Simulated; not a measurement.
**GaNH2 (triplet): wB97M-V, B2PLYP over vertical spin and charge gaps, def2-QZVPP**

How well do these functionals follow the top wave-function level for GaNH2 (triplet) over vertical spin and charge gaps?

Computed with an electronic-structure code, Gaussian basis. Level: def2-QZVPP, all electrons in the functionals, frozen cores in the correlation of double hybrids and RPA.

To be run: wB97M-V, B2PLYP, at charge 0, triplet; charge 0, singlet; charge 0, quintet; charge 1, doublet; charge 1, quartet.

10 further runs of the same task are left out: 10 set aside as unsound or not needed. Runs told in other sessions of the task aren't counted.

### Step 1. The system

The geometry is a PBE0/def2-TZVP stationary point (not a proven minimum). No spin-orbit coupling is included. The filled d shell of Ga may be among the frozen orbitals whatever the setting's name suggests.

4 atoms, charge 0, spin multiplicity 3.

Atoms are counted from 1 here; the program's logs count them from 0.

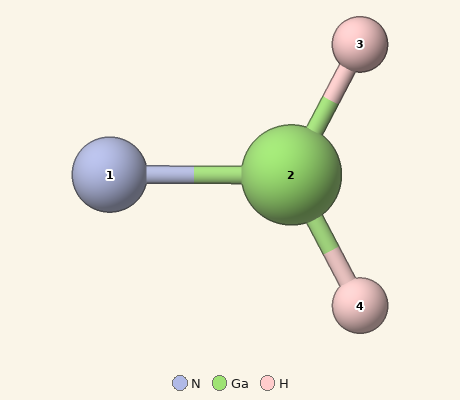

The structure; nitrogen light blue, gallium green, hydrogen pink; atoms are numbered from 1 in the order of the file.

Coordinates:

```xyz
4
GaH2N
N     0.0000    0.0000    1.6258
Ga    0.0000    0.0000   -0.2970
H     0.0000    1.3863   -1.0229
H     0.0000   -1.3863   -1.0229
```

No dispersion term is added; wB97M-V holds VV10 nonlocal correlation.

The geometry shown and the zero of energy belong to the point charge 0, triplet. The yardstick, RCCSD(T), and other wave-function levels (R restricted, U unrestricted, valence and pair active spaces) come from earlier runs.

### Step 2. wB97M-V, charge 0, triplet

Contents of in.yaml:

```yaml
crystal:
  periodic: [false, false, false]
  atoms:
    - {symbol: N, position_ang: [0.000000, 0.000000, 1.625834]}
    - {symbol: Ga, position_ang: [0.000000, 0.000000, -0.297041]}
    - {symbol: H, position_ang: [0.000000, 1.386306, -1.022870]}
    - {symbol: H, position_ang: [0.000000, -1.386306, -1.022870]}
basis:
  gaussian: {orbitals: "def2-QZVPP.json"}
magnetization: {spin_polarized: true, initial_magnetization: 2}
hamiltonian: {xc: {name: wB97M-V}}
output: {orbitals: {seedname: orbitals}}
```

On the command line:

```
dft run in.yaml --threads 1 --pin off --events-out ev --progress --plain --max-ram 2393MiB
```

The log of the run, cut to the lines that bear on the results:

```text
Functional definition: wB97M-V
  name "wB97M-V"
  cite "Mardirossian & Head-Gordon, J. Chem. Phys. 144, 214110 (2016) doi:10.1063/1.4952647"
  cite "Becke, J. Chem. Phys. 107, 8554 (1997) doi:10.1063/1.475007"
  cite "Vydrov & Van Voorhis, J. Chem. Phys. 133, 244103 (2010) doi:10.1063/1.3521275"
  # Of w^i u^j: cxij and so on, Table III.
[...]
  gx(w, u) = 1 - cx + cx01*u + cx10*w
  gss(w, u) = css00 + css04*u^4 + css10*w + css20*w^2 + css43*w^4*u^3
  gos(w, u) = cos00 + cos10*w + (cos20 + cos21*u)*w^2 + (cos60 + cos61*u)*w^6
[...]
      + integral(e_c_pw_mod_opposite_spin*gos(b97_w_opposite, b97_u_opposite)) + vv10(b, c)
874 factors; their error is unknown
173 factors; integrals over basis functions are off by at most 1.3e-5 eV
[...]
mean field -53894.98076817 eV, -1980.6040119002 hartree, gradient 9.9e-6 eV, S^2 2.008739; 1 other end points of the search recorded, 0 dependent functions left out
reference -53894.98082086 eV, -1980.6040138364 hartree; 21, 19 occupied and 185, 187 virtual orbitals, 874 factors
Total energy: -53894.98082086 eV, -1980.6040138364 hartree
```

It took 33 s on 1 thread of Intel Xeon Platinum 8259CL at 2.50GHz, shared host; peak memory 0.61 GiB.

From the report: ⟨S²⟩ of the determinant 2.009 (pure triplet: 2.00).

### Step 3. wB97M-V, charge 0, singlet

in.yaml: that of step 2 with these lines changed.

```diff
@@ -9,3 +9,3 @@
   gaussian: {orbitals: "def2-QZVPP.json"}
-magnetization: {spin_polarized: true, initial_magnetization: 2}
+magnetization: {spin_polarized: true, initial_magnetization: 0}
 hamiltonian: {xc: {name: wB97M-V}}
```

The command is unchanged.

The log of the run, cut to the lines that bear on the results:

```text
Functional definition: wB97M-V
  name "wB97M-V"
  cite "Mardirossian & Head-Gordon, J. Chem. Phys. 144, 214110 (2016) doi:10.1063/1.4952647"
  cite "Becke, J. Chem. Phys. 107, 8554 (1997) doi:10.1063/1.475007"
  cite "Vydrov & Van Voorhis, J. Chem. Phys. 133, 244103 (2010) doi:10.1063/1.3521275"
  # Of w^i u^j: cxij and so on, Table III.
[...]
  gx(w, u) = 1 - cx + cx01*u + cx10*w
  gss(w, u) = css00 + css04*u^4 + css10*w + css20*w^2 + css43*w^4*u^3
  gos(w, u) = cos00 + cos10*w + (cos20 + cos21*u)*w^2 + (cos60 + cos61*u)*w^6
[...]
      + integral(e_c_pw_mod_opposite_spin*gos(b97_w_opposite, b97_u_opposite)) + vv10(b, c)
874 factors; their error is unknown
173 factors; integrals over basis functions are off by at most 1.3e-5 eV
[...]
mean field -53894.35113485 eV, -1980.5808733026 hartree, gradient 9.6e-6 eV, S^2 0.963802; 6 other end points of the search recorded, 0 dependent functions left out
reference -53894.35118803 eV, -1980.5808752567 hartree; 20, 20 occupied and 186, 186 virtual orbitals, 874 factors
Total energy: -53894.35118803 eV, -1980.5808752567 hartree
```

Run time: 2.7 min. Hardware: 1 thread of Intel Xeon Platinum 8259CL at 2.50GHz, shared host; peak memory 0.83 GiB.

From the report: ⟨S²⟩ of the determinant 0.964 (pure singlet: 0.00). The determinant of wB97M-V (⟨S²⟩ 0.96) is far from a pure spin state, so its energy mixes those of several spin states; that is harmless only where they are near-degenerate.

From charge 0, triplet: +14.5 kcal/mol.

### Step 4. wB97M-V, charge 0, quintet

in.yaml: that of step 3 with these lines changed.

```diff
@@ -9,3 +9,3 @@
   gaussian: {orbitals: "def2-QZVPP.json"}
-magnetization: {spin_polarized: true, initial_magnetization: 0}
+magnetization: {spin_polarized: true, initial_magnetization: 4}
 hamiltonian: {xc: {name: wB97M-V}}
```

Launched as before.

The log of the run, cut to the lines that bear on the results:

```text
Functional definition: wB97M-V
  name "wB97M-V"
  cite "Mardirossian & Head-Gordon, J. Chem. Phys. 144, 214110 (2016) doi:10.1063/1.4952647"
  cite "Becke, J. Chem. Phys. 107, 8554 (1997) doi:10.1063/1.475007"
  cite "Vydrov & Van Voorhis, J. Chem. Phys. 133, 244103 (2010) doi:10.1063/1.3521275"
  # Of w^i u^j: cxij and so on, Table III.
[...]
  gx(w, u) = 1 - cx + cx01*u + cx10*w
  gss(w, u) = css00 + css04*u^4 + css10*w + css20*w^2 + css43*w^4*u^3
  gos(w, u) = cos00 + cos10*w + (cos20 + cos21*u)*w^2 + (cos60 + cos61*u)*w^6
[...]
      + integral(e_c_pw_mod_opposite_spin*gos(b97_w_opposite, b97_u_opposite)) + vv10(b, c)
874 factors; their error is unknown
173 factors; integrals over basis functions are off by at most 1.3e-5 eV
[...]
mean field -53890.55922475 eV, -1980.4415231765 hartree, gradient 5.0e-5 eV, S^2 6.008038; 2 other end points of the search recorded, 0 dependent functions left out
reference -53890.55927524 eV, -1980.4415250321 hartree; 22, 18 occupied and 184, 188 virtual orbitals, 874 factors
Total energy: -53890.55927524 eV, -1980.4415250321 hartree
```

Run time: 39 s. Hardware: 1 thread of Intel Xeon Platinum 8259CL at 2.50GHz, shared host; peak memory 0.6 GiB.

From the report: ⟨S²⟩ of the determinant 6.008 (pure quintet: 6.00).

From charge 0, triplet: +102.0 kcal/mol.

### Step 5. wB97M-V, charge 1, doublet

in.yaml: that of step 4 with these lines changed.

```diff
@@ -9,3 +9,4 @@
   gaussian: {orbitals: "def2-QZVPP.json"}
-magnetization: {spin_polarized: true, initial_magnetization: 4}
+total_charge: 1
+magnetization: {spin_polarized: true, initial_magnetization: 1}
 hamiltonian: {xc: {name: wB97M-V}}
```

The command is unchanged.

The log of the run, cut to the lines that bear on the results:

```text
Functional definition: wB97M-V
  name "wB97M-V"
  cite "Mardirossian & Head-Gordon, J. Chem. Phys. 144, 214110 (2016) doi:10.1063/1.4952647"
  cite "Becke, J. Chem. Phys. 107, 8554 (1997) doi:10.1063/1.475007"
  cite "Vydrov & Van Voorhis, J. Chem. Phys. 133, 244103 (2010) doi:10.1063/1.3521275"
  # Of w^i u^j: cxij and so on, Table III.
[...]
  gx(w, u) = 1 - cx + cx01*u + cx10*w
  gss(w, u) = css00 + css04*u^4 + css10*w + css20*w^2 + css43*w^4*u^3
  gos(w, u) = cos00 + cos10*w + (cos20 + cos21*u)*w^2 + (cos60 + cos61*u)*w^6
[...]
      + integral(e_c_pw_mod_opposite_spin*gos(b97_w_opposite, b97_u_opposite)) + vv10(b, c)
874 factors; their error is unknown
173 factors; integrals over basis functions are off by at most 1.3e-5 eV
[...]
mean field -53884.04072862 eV, -1980.2019728622 hartree, gradient 1.9e-5 eV, S^2 1.398613; 10 other end points of the search recorded, 0 dependent functions left out
reference -53884.04077806 eV, -1980.2019746790 hartree; 20, 19 occupied and 186, 187 virtual orbitals, 874 factors
Total energy: -53884.04077806 eV, -1980.2019746790 hartree
```

Wall time 4.3 min (1 thread of Intel Xeon Platinum 8259CL at 2.50GHz, shared host); peak memory 0.8 GiB.

From the report: ⟨S²⟩ of the determinant 1.399 (pure doublet: 0.75). The determinant of wB97M-V (⟨S²⟩ 1.40) is far from a pure spin state, so its energy mixes those of several spin states; that is harmless only where they are near-degenerate.

From charge 0, triplet: +252.3 kcal/mol.

### Step 6. wB97M-V, charge 1, quartet

in.yaml: that of step 5 with these lines changed.

```diff
@@ -10,3 +10,3 @@
 total_charge: 1
-magnetization: {spin_polarized: true, initial_magnetization: 1}
+magnetization: {spin_polarized: true, initial_magnetization: 3}
 hamiltonian: {xc: {name: wB97M-V}}
```

Same command.

The log of the run, cut to the lines that bear on the results:

```text
Functional definition: wB97M-V
  name "wB97M-V"
  cite "Mardirossian & Head-Gordon, J. Chem. Phys. 144, 214110 (2016) doi:10.1063/1.4952647"
  cite "Becke, J. Chem. Phys. 107, 8554 (1997) doi:10.1063/1.475007"
  cite "Vydrov & Van Voorhis, J. Chem. Phys. 133, 244103 (2010) doi:10.1063/1.3521275"
  # Of w^i u^j: cxij and so on, Table III.
[...]
  gx(w, u) = 1 - cx + cx01*u + cx10*w
  gss(w, u) = css00 + css04*u^4 + css10*w + css20*w^2 + css43*w^4*u^3
  gos(w, u) = cos00 + cos10*w + (cos20 + cos21*u)*w^2 + (cos60 + cos61*u)*w^6
[...]
      + integral(e_c_pw_mod_opposite_spin*gos(b97_w_opposite, b97_u_opposite)) + vv10(b, c)
874 factors; their error is unknown
173 factors; integrals over basis functions are off by at most 1.3e-5 eV
[...]
mean field -53884.97719683 eV, -1980.2363874343 hartree, gradient 4.9e-5 eV, S^2 3.758443; 0 other end points of the search recorded, 0 dependent functions left out
reference -53884.97724614 eV, -1980.2363892462 hartree; 21, 18 occupied and 185, 188 virtual orbitals, 874 factors
Total energy: -53884.97724614 eV, -1980.2363892462 hartree
```

Wall time 29 s (1 thread of Intel Xeon Platinum 8259CL at 2.50GHz, shared host); peak memory 0.59 GiB.

From the report: ⟨S²⟩ of the determinant 3.758 (pure quartet: 3.75).

From charge 0, triplet: +230.7 kcal/mol.

### Step 7. B2PLYP, charge 0, triplet

in.yaml: that of step 6 with these lines changed.

```diff
@@ -9,5 +9,4 @@
   gaussian: {orbitals: "def2-QZVPP.json"}
-total_charge: 1
-magnetization: {spin_polarized: true, initial_magnetization: 3}
-hamiltonian: {xc: {name: wB97M-V}}
-output: {orbitals: {seedname: orbitals}}
+magnetization: {spin_polarized: true, initial_magnetization: 2}
+hamiltonian: {xc: {name: B2PLYP}}
+correlation: {electrons: outside_noble_gas}
```

Same command.

The log of the run, cut to the lines that bear on the results:

```text
Functional definition: B2PLYP
  name "B2PLYP"
  cite "Grimme, J. Chem. Phys. 124, 034108 (2006) doi:10.1063/1.2148954"
  cite "Becke, Phys. Rev. A 38, 3098 (1988) doi:10.1103/PhysRevA.38.3098"
  cite "Lee, Yang & Parr, Phys. Rev. B 37, 785 (1988) doi:10.1103/PhysRevB.37.785"
[...]
1299 factors; integrals over basis functions are off by at most 7.8e-4 eV
[...]
mean field -53884.11672922 eV, -1980.2047658327 hartree, gradient 6.4e-6 eV, S^2 2.010026; 2 other end points of the search recorded, 0 dependent functions left out
15 core orbitals not correlated: weight in the atoms' cores, before any rotation towards them, 0.910 or more for the frozen orbitals, at most 0.110 for the correlated occupied ones
reference -53884.11687972 eV, -1980.2047713636 hartree; 6, 4 occupied and 185, 187 virtual orbitals, 1299 factors
second order -7.39028531 eV of doubles, -0.00000000 eV of singles
Total energy: -53886.11225676 eV, -1980.2781001171 hartree
```

Wall time 22 s (1 thread of Intel Xeon Platinum 8259CL at 2.50GHz, shared host); peak memory 0.53 GiB.

From the report: ⟨S²⟩ of the determinant 2.010 (pure triplet: 2.00).

### Step 8. B2PLYP, charge 0, singlet

in.yaml: that of step 7 with these lines changed.

```diff
@@ -9,3 +9,3 @@
   gaussian: {orbitals: "def2-QZVPP.json"}
-magnetization: {spin_polarized: true, initial_magnetization: 2}
+magnetization: {spin_polarized: true, initial_magnetization: 0}
 hamiltonian: {xc: {name: B2PLYP}}
```

Same command.

The log of the run, cut to the lines that bear on the results:

```text
Functional definition: B2PLYP
  name "B2PLYP"
  cite "Grimme, J. Chem. Phys. 124, 034108 (2006) doi:10.1063/1.2148954"
  cite "Becke, Phys. Rev. A 38, 3098 (1988) doi:10.1103/PhysRevA.38.3098"
  cite "Lee, Yang & Parr, Phys. Rev. B 37, 785 (1988) doi:10.1103/PhysRevB.37.785"
[...]
1299 factors; integrals over basis functions are off by at most 7.8e-4 eV
[...]
mean field -53883.58354711 eV, -1980.1851717517 hartree, gradient 1.9e-6 eV, S^2 0.992234; 8 other end points of the search recorded, 0 dependent functions left out
15 core orbitals not correlated: weight in the atoms' cores, before any rotation towards them, 0.977 or more for the frozen orbitals, at most 0.034 for the correlated occupied ones
reference -53883.58369714 eV, -1980.1851772651 hartree; 5, 5 occupied and 186, 186 virtual orbitals, 1299 factors
second order -7.46882613 eV of doubles, -0.00000000 eV of singles
Total energy: -53885.60028020 eV, -1980.2592853255 hartree
```

Wall time 92 s (1 thread of Intel Xeon Platinum 8259CL at 2.50GHz, shared host); peak memory 0.64 GiB.

From the report: ⟨S²⟩ of the determinant 0.992 (pure singlet: 0.00). The determinant of B2PLYP (⟨S²⟩ 0.99) is far from a pure spin state, so its energy mixes those of several spin states; that is harmless only where they are near-degenerate.

From charge 0, triplet: +11.8 kcal/mol.

### Step 9. B2PLYP, charge 0, quintet

in.yaml: that of step 8 with these lines changed.

```diff
@@ -9,3 +9,3 @@
   gaussian: {orbitals: "def2-QZVPP.json"}
-magnetization: {spin_polarized: true, initial_magnetization: 0}
+magnetization: {spin_polarized: true, initial_magnetization: 4}
 hamiltonian: {xc: {name: B2PLYP}}
```

Same command.

The log of the run, cut to the lines that bear on the results:

```text
Functional definition: B2PLYP
  name "B2PLYP"
  cite "Grimme, J. Chem. Phys. 124, 034108 (2006) doi:10.1063/1.2148954"
  cite "Becke, Phys. Rev. A 38, 3098 (1988) doi:10.1103/PhysRevA.38.3098"
  cite "Lee, Yang & Parr, Phys. Rev. B 37, 785 (1988) doi:10.1103/PhysRevB.37.785"
[...]
1299 factors; integrals over basis functions are off by at most 7.8e-4 eV
[...]
mean field -53879.89894913 eV, -1980.0497652732 hartree, gradient 3.5e-6 eV, S^2 6.010971; 4 other end points of the search recorded, 0 dependent functions left out
15 core orbitals not correlated, not the lowest: weight in the atoms' cores, before any rotation towards them, 0.855 or more for the frozen orbitals, at most 0.149 for the correlated occupied ones
reference -53879.89909749 eV, -1980.0497707255 hartree; 7, 3 occupied and 184, 188 virtual orbitals, 1299 factors
second order -6.49174872 eV of doubles, -0.00000000 eV of singles
Total energy: -53881.65186965 eV, -1980.1141839141 hartree
```

Run time: 31 s. Hardware: 1 thread of Intel Xeon Platinum 8259CL at 2.50GHz, shared host; peak memory 0.53 GiB.

From the report: ⟨S²⟩ of the determinant 6.011 (pure quintet: 6.00).

From charge 0, triplet: +102.9 kcal/mol.

### Step 10. B2PLYP, charge 1, doublet

in.yaml: that of step 9 with these lines changed.

```diff
@@ -9,3 +9,4 @@
   gaussian: {orbitals: "def2-QZVPP.json"}
-magnetization: {spin_polarized: true, initial_magnetization: 4}
+total_charge: 1
+magnetization: {spin_polarized: true, initial_magnetization: 1}
 hamiltonian: {xc: {name: B2PLYP}}
```

Same command.

The log of the run, cut to the lines that bear on the results:

```text
Functional definition: B2PLYP
  name "B2PLYP"
  cite "Grimme, J. Chem. Phys. 124, 034108 (2006) doi:10.1063/1.2148954"
  cite "Becke, Phys. Rev. A 38, 3098 (1988) doi:10.1103/PhysRevA.38.3098"
  cite "Lee, Yang & Parr, Phys. Rev. B 37, 785 (1988) doi:10.1103/PhysRevB.37.785"
[...]
1299 factors; integrals over basis functions are off by at most 7.8e-4 eV
[...]
mean field -53873.65796684 eV, -1979.8204134045 hartree, gradient 2.1e-6 eV, S^2 1.639330; 12 other end points of the search recorded, 0 dependent functions left out
15 core orbitals not correlated: weight in the atoms' cores, before any rotation towards them, 0.784 or more for the frozen orbitals, at most 0.227 for the correlated occupied ones
reference -53873.65810693 eV, -1979.8204185525 hartree; 5, 4 occupied and 186, 187 virtual orbitals, 1299 factors
second order -6.13427859 eV of doubles, -0.00000000 eV of singles
Total energy: -53875.31436215 eV, -1979.8812848092 hartree
```

Wall time 3.7 min (1 thread of Intel Xeon Platinum 8259CL at 2.50GHz, shared host); peak memory 0.75 GiB.

From the report: ⟨S²⟩ of the determinant 1.639 (pure doublet: 0.75). The determinant of B2PLYP (⟨S²⟩ 1.64) is far from a pure spin state, so its energy mixes those of several spin states; that is harmless only where they are near-degenerate.

From charge 0, triplet: +249.0 kcal/mol.

### Step 11. B2PLYP, charge 1, quartet

in.yaml: that of step 10 with these lines changed.

```diff
@@ -10,3 +10,3 @@
 total_charge: 1
-magnetization: {spin_polarized: true, initial_magnetization: 1}
+magnetization: {spin_polarized: true, initial_magnetization: 3}
 hamiltonian: {xc: {name: B2PLYP}}
```

The command is unchanged.

The log of the run, cut to the lines that bear on the results:

```text
Functional definition: B2PLYP
  name "B2PLYP"
  cite "Grimme, J. Chem. Phys. 124, 034108 (2006) doi:10.1063/1.2148954"
  cite "Becke, Phys. Rev. A 38, 3098 (1988) doi:10.1103/PhysRevA.38.3098"
  cite "Lee, Yang & Parr, Phys. Rev. B 37, 785 (1988) doi:10.1103/PhysRevB.37.785"
[...]
1299 factors; integrals over basis functions are off by at most 7.8e-4 eV
[...]
mean field -53874.53503128 eV, -1979.8526449282 hartree, gradient 9.2e-7 eV, S^2 3.762248; 1 other end points of the search recorded, 0 dependent functions left out
15 core orbitals not correlated, not the lowest: weight in the atoms' cores, before any rotation towards them, 0.660 or more for the frozen orbitals, at most 0.357 for the correlated occupied ones
reference -53874.53517304 eV, -1979.8526501376 hartree; 6, 3 occupied and 185, 188 virtual orbitals, 1299 factors
second order -5.82337275 eV of doubles, -0.00000000 eV of singles
Total energy: -53876.10748368 eV, -1979.9104314879 hartree
```

Wall time 32 s (1 thread of Intel Xeon Platinum 8259CL at 2.50GHz, shared host); peak memory 0.66 GiB.

From the report: ⟨S²⟩ of the determinant 3.762 (pure quartet: 3.75).

From charge 0, triplet: +230.7 kcal/mol.

### Step 12. The comparison

No level is safe as a reference over these points; RCCSD(T) serves as a yardstick only. It comes from earlier runs at the same points. Energies in kcal/mol, counted from charge 0, triplet; blanks weren't run or aren't comparable.

| level | triplet to singlet | triplet to quintet | ionisation to the doublet cation | ionisation to the quartet cation |
| --- | --- | --- | --- | --- |
| RCCSD(T) | 29.9 | 100.7 | 254.9 | 227.9 |
| wB97M-V | 14.5 | 102.0 | 252.3 | 230.7 |
| B2PLYP | 11.8 | 102.9 | 249.0 | 230.7 |

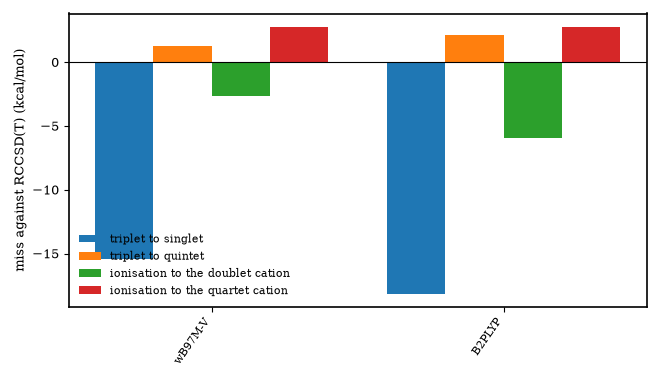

Misses of the gaps against RCCSD(T).

Largest miss and mean time a point (RCCSD(T) took 8.8 min a point; shared hosts):

| level | largest miss (kcal/mol) | where | time a point |
| --- | --- | --- | --- |
| wB97M-V | -15.4 | triplet to singlet | 1.7 min |
| B2PLYP | -18.1 | triplet to singlet | 80 s |

### Step 13. Summary of results

| quantity | value |
| --- | --- |
| triplet to singlet, RCCSD(T) | 29.9 kcal/mol |
| triplet to quintet, RCCSD(T) | 100.7 kcal/mol |
| ionisation to the doublet cation, RCCSD(T) | 254.9 kcal/mol |
| ionisation to the quartet cation, RCCSD(T) | 227.9 kcal/mol |
| largest miss, wB97M-V | -15.4 kcal/mol (triplet to singlet) |
| largest miss, B2PLYP | -18.1 kcal/mol (triplet to singlet) |

In words: Of the functionals, wB97M-V keep the smallest largest miss at the points compared (at most 15.4 kcal/mol) and B2PLYP strays most (18.1 kcal/mol, at triplet to singlet). wB97M-V, B2PLYP clearly break the spin symmetry at some points (⟨S²⟩ up to 0.99 above the pure value), so energy there is bought with a mixed spin. Functionals and the yardstick converge differently with the basis, so part of each miss in def2-QZVPP is the basis. The yardstick itself may be off where one determinant is a poor start.
